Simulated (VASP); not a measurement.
# The crystal structure of CoPdO₂

CoPdO₂ (space group R3̄m, No. 166), with a = 2.904 Å and c = 17.713 Å. This is the relaxed structure, by AM05+U in VASP.

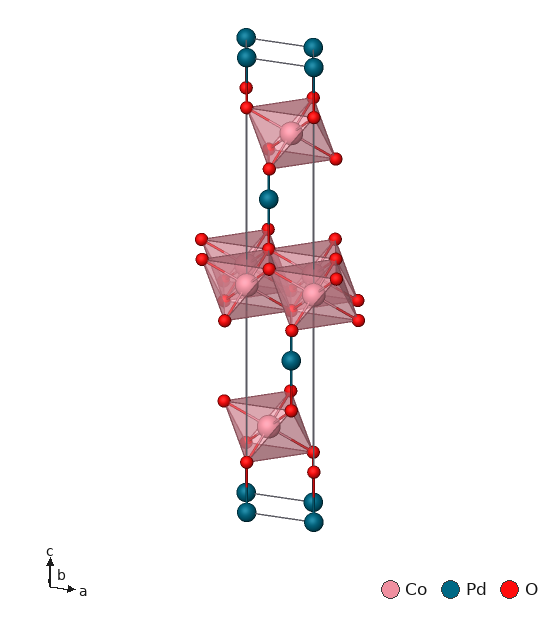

The Co atoms sit inside the shaded polyhedra. The frame is the conventional cell. Atoms beyond the cell are drawn where they complete the neighbours of those inside.

Around each Co lie six O, at the corners of a distorted octahedron, 1.95 Å away. Each Pd has two O neighbours, 1.95 Å away, in a straight line. The CoO₆ octahedra share edges with one another. Each O is bound to three Co and one Pd. Taken together, the bonds run through the whole crystal in three dimensions.

The conventional cell holds 3 formula units in 129.4 Å³, which makes a density of 7.60 g/cm³.

Run time: 21 min on 8 MPI ranks of Intel Xeon Platinum 8488C (Sapphire Rapids), shared host (VASP, cell relaxation, AM05+U, spin-polarised, CoPdO2, 4 atoms, k-mesh 11×11×11, cutoff 520 eV).
